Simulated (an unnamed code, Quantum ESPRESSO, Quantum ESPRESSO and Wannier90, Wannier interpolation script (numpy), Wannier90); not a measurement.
# HgPt: intrinsic spin Hall effect

Wanted: a Wannier model of HgPt with spin–orbit coupling and its spin Hall conductivity.

Method: PBE, plane waves, spinors with spin–orbit coupling; Wannier interpolation, in Quantum ESPRESSO and Wannier90.

### Step 1. Set-up

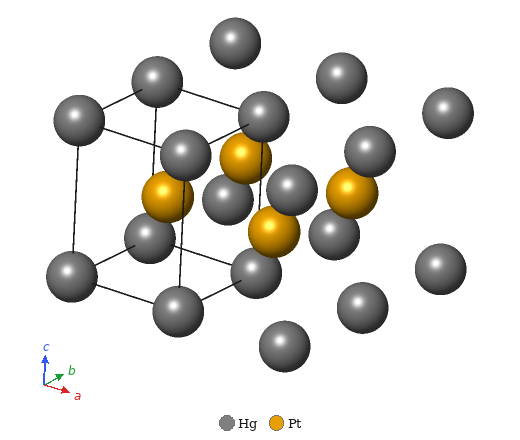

Start, viewed from a free direction; mercury grey, platinum orange. 2×2×1 cells are drawn. Some periodic images of atoms are drawn too.

As a file:

```cif
data_structure
_symmetry_space_group_name_H-M 'P 1'
_symmetry_Int_Tables_number 1
_cell_length_a 2.9710
_cell_length_b 2.9710
_cell_length_c 3.8250
_cell_angle_alpha 90.000
_cell_angle_beta 90.000
_cell_angle_gamma 90.000
_cell_volume 33.76
loop_
_atom_site_label
_atom_site_type_symbol
_atom_site_fract_x
_atom_site_fract_y
_atom_site_fract_z
_atom_site_occupancy
Hg1 Hg 0.00000 0.00000 0.00000 1
Pt2 Pt 0.50000 0.50000 0.50000 1
```

The cell is taken from the Crystallography Open Database. 

### Step 2. Self-consistent run

Without spin–orbit coupling the spin Hall conductivity of a non-magnetic crystal vanishes, so the run uses two-component states. It also sets the energy scale for the windows of the Wannier step.

The input, scf.in:

```
&control
  calculation = 'scf', prefix = 'w', outdir = './tmp', pseudo_dir = './pseudo'
/
&system
  ibrav = 0, nat = 2, ntyp = 2
  ecutwfc = 71
  occupations = 'smearing', smearing = 'fd', degauss = 0.003675
  nbnd = 55
  noncolin = .true., lspinorb = .true.
/
&electrons
  conv_thr = 1e-09, mixing_beta = 0.4, mixing_mode = 'plain', electron_maxstep = 100
/
CELL_PARAMETERS angstrom
 2.97100000 0.00000000 0.00000000
 0.00000000 2.97100000 0.00000000
 0.00000000 0.00000000 3.82500000
ATOMIC_SPECIES
 Hg 1.0 Hg.upf
 Pt 1.0 Pt.upf
ATOMIC_POSITIONS crystal
 Hg 0.00000000 0.00000000 0.00000000
 Pt 0.50000000 0.50000000 0.50000000
K_POINTS automatic
 7 7 6 0 0 0
```

Started as:

```
> OMP_NUM_THREADS=1 mpirun -n 2 pw.x -nk 2 -in scf.in > scf.out
```

The program printed:

```text
[excerpt: banner, timings and solver notes left out]
Program PWSCF v.7.5 starts
     bravais-lattice index     =            0
     lattice parameter (alat)  =       5.6144  a.u.
     unit-cell volume          =     227.8418 (a.u.)^3
     number of atoms/cell      =            2
     number of atomic types    =            2
     number of electrons       =        38.00
     number of Kohn-Sham states=           55
     kinetic-energy cutoff     =      71.0000  Ry
     charge density cutoff     =     284.0000  Ry
     scf convergence threshold =      1.0E-09
     mixing beta               =       0.4000
     number of iterations used =            8  plain     mixing
     Exchange-correlation= PBE
                           (   1   4   3   4   0   0   0)
     Non magnetic calculation with spin-orbit
     celldm(1)=   5.614376  celldm(2)=   0.000000  celldm(3)=   0.000000
     celldm(4)=   0.000000  celldm(5)=   0.000000  celldm(6)=   0.000000
     crystal axes: (cart. coord. in units of alat)
               a(1) = (   1.000000   0.000000   0.000000 )
               a(2) = (   0.000000   1.000000   0.000000 )
               a(3) = (   0.000000   0.000000   1.287445 )
     reciprocal axes: (cart. coord. in units 2 pi/alat)
               b(1) = (  1.000000  0.000000  0.000000 )
               b(2) = (  0.000000  1.000000  0.000000 )
               b(3) = (  0.000000  0.000000  0.776732 )
     PseudoPot. # 1 for Hg read from file:
     ./pseudo/Hg.upf
     Pseudo is Norm-conserving + core correction, Zval = 20.0
     Generated using ONCVPSP code by D. R. Hamann
     PseudoPot. # 2 for Pt read from file:
     ./pseudo/Pt.upf
     Pseudo is Norm-conserving + core correction, Zval = 18.0
     Generated using ONCVPSP code by D. R. Hamann
     atomic species   valence    mass     pseudopotential
     Hg               20.00     1.00000     Hg( 1.00)
     Pt               18.00     1.00000     Pt( 1.00)
     16 Sym. Ops., with inversion, found
   Cartesian axes
     site n.     atom                  positions (alat units)
         1        Hg     tau(   1) = (   0.0000000   0.0000000   0.0000000  )
         2        Pt     tau(   2) = (   0.5000000   0.5000000   0.6437227  )
     number of k points=    40  Fermi-Dirac smearing, width (Ry)=  0.0037
                       cart. coord. in units 2pi/alat
        k(    1) = (   0.0000000   0.0000000   0.0000000), wk =   0.0034014
        k(    2) = (   0.0000000   0.0000000   0.1294553), wk =   0.0068027
[... cut ...]
   -37.3419 -37.3419 -37.2943 -37.2943 -26.7958 -26.7958 -26.7625 -26.7625
    12.3440  12.3440  12.6246  12.6246  13.5633  13.5633  13.9994  13.9994
    15.7437  15.7437  17.3445  17.3445  18.1920  18.1920  18.7430  18.7430
    19.9260  19.9260  20.9033  20.9033  21.8404  21.8404  23.4263  23.4263
    25.3867  25.3867  27.6293  27.6293  29.5418  29.5418  30.9239  30.9239
    32.0120  32.0120  32.7206  32.7206  39.6687  39.6688  40.6151
          k = 0.4286 0.4286 0.2589 (  2295 PWs)   bands (ev):
   -93.5755 -93.5755 -76.3647 -76.3647 -55.5736 -55.5736 -41.6853 -41.6853
   -37.3421 -37.3421 -37.2950 -37.2950 -26.7962 -26.7962 -26.7650 -26.7650
    12.5710  12.5710  12.8379  12.8379  13.8055  13.8055  14.6988  14.6988
    15.7306  15.7306  16.8721  16.8721  17.1536  17.1536  17.6558  17.6558
    19.8600  19.8600  21.0441  21.0441  23.2281  23.2281  24.4603  24.4603
    25.5081  25.5081  27.2190  27.2190  28.3157  28.3157  29.8395  29.8395
    31.0292  31.0292  32.3697  32.3697  40.8569  40.8570  42.3379
          k = 0.4286 0.4286-0.3884 (  2286 PWs)   bands (ev):
   -93.5755 -93.5755 -76.3646 -76.3646 -55.5736 -55.5736 -41.6852 -41.6852
   -37.3422 -37.3422 -37.2953 -37.2953 -26.7961 -26.7961 -26.7661 -26.7661
    12.7077  12.7077  12.9350  12.9350  13.9583  13.9583  15.3241  15.3241
    15.6938  15.6938  16.4907  16.4907  16.6319  16.6319  17.2440  17.2440
    19.7990  19.7990  21.0752  21.0752  23.2969  23.2969  24.8599  24.8599
    26.4586  26.4586  27.5916  27.5916  27.8602  27.8602  28.4224  28.4224
    30.6612  30.6612  31.9290  31.9290  42.5713  42.5714  43.2290
     the Fermi energy is    21.6727 ev
!    total energy              =    -595.34131740 Ry
     estimated scf accuracy    <          7.1E-10 Ry
     smearing contrib. (-TS)   =      -0.00027934 Ry
     internal energy E=F+TS    =    -595.34103806 Ry
     The total energy is F=E-TS. E is the sum of the following terms:
     one-electron contribution =    -165.81796852 Ry
     hartree contribution      =     104.45325981 Ry
     xc contribution           =    -103.20869091 Ry
     ewald contribution        =    -430.76763844 Ry
     convergence has been achieved in   9 iterations
     XML data file, charge density, pseudopotentials, collected wavefunctions
     Called by init_run:
     Called by electrons:
     Called by c_bands:
     Called by *egterg:
     Called by h_psi:
                                        0.00s GPU  (     783 calls)
     General routines
     Parallel routines
=------------------------------------------------------------------------------=
   JOB DONE.
=------------------------------------------------------------------------------=
=------------------------------------------------------------------------------=
   JOB DONE.
=------------------------------------------------------------------------------=
```

The job ended after 79 s (2 MPI ranks of Arm Neoverse V1, shared host; 2.6 min of CPU time).

Read from the output:

```yaml
fermi_energy: 21.67 eV
```

The run, held to time reversal, converged; its Fermi energy lies at 21.67 eV on this program's zero.

### Step 3. States along a path

A path that lies mostly off the mesh serves as the test of the interpolation.

The input, bands.in:

```
&control
  calculation = 'bands', prefix = 'w', outdir = './tmp', pseudo_dir = './pseudo', verbosity = 'low'
/
&system
  ibrav = 0, nat = 2, ntyp = 2
  ecutwfc = 71
  occupations = 'smearing', smearing = 'fd', degauss = 0.003675
  nbnd = 55
  noncolin = .true., lspinorb = .true.
/
&electrons
  conv_thr = 1e-09, mixing_beta = 0.4, mixing_mode = 'plain', electron_maxstep = 100, diago_full_acc = .true.
/
CELL_PARAMETERS angstrom
 2.97100000 0.00000000 0.00000000
 0.00000000 2.97100000 0.00000000
 0.00000000 0.00000000 3.82500000
ATOMIC_SPECIES
 Hg 1.0 Hg.upf
 Pt 1.0 Pt.upf
ATOMIC_POSITIONS crystal
 Hg 0.00000000 0.00000000 0.00000000
 Pt 0.50000000 0.50000000 0.50000000
K_POINTS crystal_b
6
 0.00000000 0.00000000 0.00000000 10
 0.00000000 0.50000000 0.00000000 10
 0.50000000 0.50000000 0.00000000 10
 0.00000000 0.00000000 0.00000000 10
 0.00000000 0.00000000 0.50000000 10
 0.00000000 0.50000000 0.50000000 10
```

Started as:

```
> OMP_NUM_THREADS=1 mpirun -n 2 pw.x -nk 2 -in bands.in > bands.out
```

The program printed:

```text
[excerpt: banner, timings and solver notes left out]
[banner, memory and clock lines left out]
     bravais-lattice index     =            0
     lattice parameter (alat)  =       5.6144  a.u.
     unit-cell volume          =     227.8418 (a.u.)^3
     number of atoms/cell      =            2
     number of atomic types    =            2
     number of electrons       =        38.00
     number of Kohn-Sham states=           55
     kinetic-energy cutoff     =      71.0000  Ry
     charge density cutoff     =     284.0000  Ry
     Exchange-correlation= PBE
[...]
-93.5765 -93.5765 -76.3680 -76.3680 -55.5675 -55.5675 -41.6727 -41.6727
   -37.3253 -37.3253 -37.2730 -37.2730 -26.7925 -26.7925 -26.6922 -26.6922
    12.2996  12.2996  12.4541  12.4541  13.9103  13.9103  14.3298  14.3298
    15.1281  15.1281  16.9762  16.9762  17.8482  17.8482  19.4913  19.4913
    19.7842  19.7842  20.0468  20.0468  20.1225  20.1225  20.7708  20.7708
    24.2422  24.2422  24.7390  24.7390  34.3415  34.3415  34.7324  34.7324
    35.9425  35.9425  37.6409  37.6409  39.3927  39.3927  39.7838
     XML data file, pseudopotentials, collected wavefunctions
                                        0.00s GPU  (     992 calls)
                                        0.00s GPU  (     992 calls)
```

Run time: 68 s. Hardware: 2 MPI ranks.

### Step 4. Non-self-consistent run

This interface needs every point of a uniform mesh, without symmetry, and many empty states for the outer window.

The input, nscf.in:

```
&control
  calculation = 'nscf', prefix = 'w', outdir = './tmp', pseudo_dir = './pseudo', verbosity = 'low'
/
&system
  ibrav = 0, nat = 2, ntyp = 2
  ecutwfc = 71
  occupations = 'smearing', smearing = 'fd', degauss = 0.003675
  nbnd = 90
  noncolin = .true., lspinorb = .true.
  nosym = .true., noinv = .true.
/
&electrons
  conv_thr = 1e-09, mixing_beta = 0.4, mixing_mode = 'plain', electron_maxstep = 100, diago_full_acc = .true.
/
CELL_PARAMETERS angstrom
 2.97100000 0.00000000 0.00000000
 0.00000000 2.97100000 0.00000000
 0.00000000 0.00000000 3.82500000
ATOMIC_SPECIES
 Hg 1.0 Hg.upf
 Pt 1.0 Pt.upf
ATOMIC_POSITIONS crystal
 Hg 0.00000000 0.00000000 0.00000000
 Pt 0.50000000 0.50000000 0.50000000
K_POINTS crystal
100
 0.0000000000 0.0000000000 0.0000000000 0.01000000
 0.0000000000 0.0000000000 0.2500000000 0.01000000
 0.0000000000 0.0000000000 0.5000000000 0.01000000
 ... (the rest of the uniform mesh)
```

Started as:

```
> OMP_NUM_THREADS=1 mpirun -n 2 pw.x -nk 2 -in nscf.in > nscf.out
```

The program printed:

```text
[excerpt: banner, timings and solver notes left out]
[banner, memory and clock lines left out]
     bravais-lattice index     =            0
     lattice parameter (alat)  =       5.6144  a.u.
     unit-cell volume          =     227.8418 (a.u.)^3
     number of atoms/cell      =            2
     number of atomic types    =            2
     number of electrons       =        38.00
     number of Kohn-Sham states=           90
     kinetic-energy cutoff     =      71.0000  Ry
     charge density cutoff     =     284.0000  Ry
[...]
Dense  grid:    18419 G-vectors     FFT dimensions: (  32,  32,  40)
     The potential is recalculated from file :
     ./tmp/w.save/charge-density
     Starting wfcs are   40 randomized atomic wfcs +   50 random wfcs
     Band Structure Calculation
     End of band structure calculation
     Number of k-points >= 100: set verbosity='high' to print the bands.
     the Fermi energy is    21.9605 ev
     (compare with:    21.6727 eV, computed in scf)
     XML data file, pseudopotentials, collected wavefunctions
                                        0.00s GPU  (    2029 calls)
                                        0.00s GPU  (    2029 calls)
```

The job ended after 5.3 min (2 MPI ranks; 11 min of CPU time).

### Step 5. Overlaps, projections and spin matrices

Overlaps between neighbouring points give spreads and the position operator; the spin matrices serve the spin current.

The input, pw2wan.in:

```
&inputpp
  outdir = './tmp', prefix = 'w', seedname = 'w'
  write_mmn = .true., write_amn = .true., write_spn = .true., spn_formatted = .true.
/
```

Started as:

```
> OMP_NUM_THREADS=1 mpirun -n 2 pw2wannier90.x -in pw2wan.in > pw2wannier90.out
```

The program printed:

```text
[excerpt: banner, timings and solver notes left out]
[banner, memory and clock lines left out]
     Reading nscf_save data
     ./tmp/w.save/
     IMPORTANT: XC functional enforced from input :
     Exchange-correlation= PBE
                           (   1   4   3   4   0   0   0)
     Any further DFT definition will be discarded
     Please, verify this is what you really want
     Reading collected, re-writing distributed wavefunctions
      Spin CASE ( non-collinear )
  Wannier mode is: standalone
  -----------------
  *** Reading nnkp
  -----------------
[...]
0.000000    0.000000    0.000000  1  1  1    1.000000
[... cut ...]
  *** Compute  A projections
  Number of local k points =      100
  AMN calculated
  ---------------
  *** Compute  M
  ---------------
  Number of local k points =      100
  MMN calculated
  ------------------
  *** Compute  Spin
  ------------------
  Number of local k points =      100
  SPIN calculated
  *** Orbital terms are not computed
  *** SHC terms are not computed
  ----------------
  *** Write bands
  ----------------
  *** Plot info is not printed
  *** Parity info is not printed
  ------------
  *** Stop pp
  ------------
     Internal routines:
     Internal routines:
```

It took 59 s on 2 MPI ranks.

### Step 6. Wannier90

The subspace is chosen for smoothness across the zone with the frozen states kept; with no localisation steps the functions are the projections of the trial orbitals on that subspace.

The input, w.win:

```
num_wann = 36
num_bands = 74
exclude_bands = 1-16
dis_win_max = 59.02
dis_froz_max = 24.67
dis_num_iter = 100
dis_conv_tol = 1e-7
dis_mix_ratio = 0.8
num_iter = 0
conv_tol = 1e-6
conv_window = 4
num_print_cycles = 50
guiding_centres = true
spinors = true
spn_formatted = true
write_u_matrices = true
begin projections
f=0.000000,0.000000,0.000000:s;p;d
f=0.500000,0.500000,0.500000:s;p;d
end projections
begin unit_cell_cart
ang
 2.97100000 0.00000000 0.00000000
 0.00000000 2.97100000 0.00000000
 0.00000000 0.00000000 3.82500000
end unit_cell_cart
begin atoms_frac
Hg 0.00000000 0.00000000 0.00000000
Pt 0.50000000 0.50000000 0.50000000
end atoms_frac
mp_grid = 5 5 4
begin kpoints
 0.0000000000 0.0000000000 0.0000000000
 0.0000000000 0.0000000000 0.2500000000
 0.0000000000 0.0000000000 0.5000000000
 ... (the rest of the uniform mesh)
end kpoints
```

Started as:

```
> OMP_NUM_THREADS=1 mpirun -n 2 wannier90.x w > wannier90.out
```

The program printed:

```text
[excerpt: banners, tables of k-points and intermediate centres left out]
                                    SYSTEM
                                    ------
                              Lattice Vectors (Ang)
                    a_1     2.971000   0.000000   0.000000
                    a_2     0.000000   2.971000   0.000000
                    a_3     0.000000   0.000000   3.825000
                   Unit Cell Volume:      33.76267  (Ang^3)
                        Reciprocal-Space Vectors (Ang^-1)
                    b_1     2.114839   0.000000   0.000000
                    b_2     0.000000   2.114839   0.000000
                    b_3     0.000000   0.000000   1.642663
 *----------------------------------------------------------------------------*
 |   Site       Fractional Coordinate          Cartesian Coordinate (Ang)     |
 +----------------------------------------------------------------------------+
 | hg   1   0.00000   0.00000   0.00000   |    0.00000   0.00000   0.00000    |
 | pt   1   0.50000   0.50000   0.50000   |    1.48550   1.48550   1.91250    |
 *----------------------------------------------------------------------------*
                                ------------
                                K-POINT GRID
[... cut ...]
  WF centre and spread   18  (  0.000000,  0.000000,  0.000000 )     0.72217944
  WF centre and spread   19  (  1.485500,  1.485500,  1.912500 )     2.01686995
  WF centre and spread   20  (  1.485500,  1.485500,  1.912500 )     2.01686995
  WF centre and spread   21  (  1.485500,  1.485500,  1.912500 )     2.25882716
  WF centre and spread   22  (  1.485500,  1.485500,  1.912500 )     2.25882716
  WF centre and spread   23  (  1.485500,  1.485500,  1.912500 )     2.16452760
  WF centre and spread   24  (  1.485500,  1.485500,  1.912500 )     2.16452760
  WF centre and spread   25  (  1.485500,  1.485500,  1.912500 )     2.16452760
  WF centre and spread   26  (  1.485500,  1.485500,  1.912500 )     2.16452760
  WF centre and spread   27  (  1.485500,  1.485500,  1.912500 )     0.90093942
  WF centre and spread   28  (  1.485500,  1.485500,  1.912500 )     0.90093942
  WF centre and spread   29  (  1.485500,  1.485500,  1.912500 )     0.86182185
  WF centre and spread   30  (  1.485500,  1.485500,  1.912500 )     0.86182185
  WF centre and spread   31  (  1.485500,  1.485500,  1.912500 )     0.86182185
  WF centre and spread   32  (  1.485500,  1.485500,  1.912500 )     0.86182185
  WF centre and spread   33  (  1.485500,  1.485500,  1.912500 )     0.85472918
  WF centre and spread   34  (  1.485500,  1.485500,  1.912500 )     0.85472918
  WF centre and spread   35  (  1.485500,  1.485500,  1.912500 )     0.86961130
  WF centre and spread   36  (  1.485500,  1.485500,  1.912500 )     0.86961130
  Sum of centres and spreads ( 26.739000, 26.739000, 34.425000 )    48.18750819
         Spreads (Ang^2)       Omega I      =    27.994230107
        ================       Omega D      =     0.001086904
                               Omega OD     =    20.192191176
    Final Spread (Ang^2)       Omega Total  =    48.187508188
 Writing checkpoint file w.chk... done
 *---------------------------------------------------------------------------*
 |                               PLOTTING                                    |
 *---------------------------------------------------------------------------*
 *===========================================================================*
 *===========================================================================*
 All done: wannier90 exiting
```

Hardware: 2 MPI ranks.

Wannier90's subspace iteration was stopped at its cap, which is common practice; the check of the interpolation is the first test of the model.

Read from the output:

| Property | Result |
| --- | --- |
| gauge-invariant spread | 27.99 Å² |
| diagonal spread | 0.001087 Å² |
| off-diagonal spread | 20.19 Å² |
| total spread | 48.19 Å² |

(Continued in part 2 of 3.)

[Logs and program files are shortened in this print: banners, set-up blocks, solver, clock and traceback lines can be left out without a mark of their own.]

[Logs are printed without paths, hosts, clocks, repeated set-up lines and the standing remarks that a program may print on its own settings, such as how far it seeks lower states.]

[Hosts, paths, dates, database ids (printed as entryN), source tags and the programs' standing remarks are cut or masked in the printed files.]

[Where a cell is said to come from a database of computed structures, the database is the Materials Project.]

[Lattice constants of own cells that a recipe calls measured were typed without a cited source.]
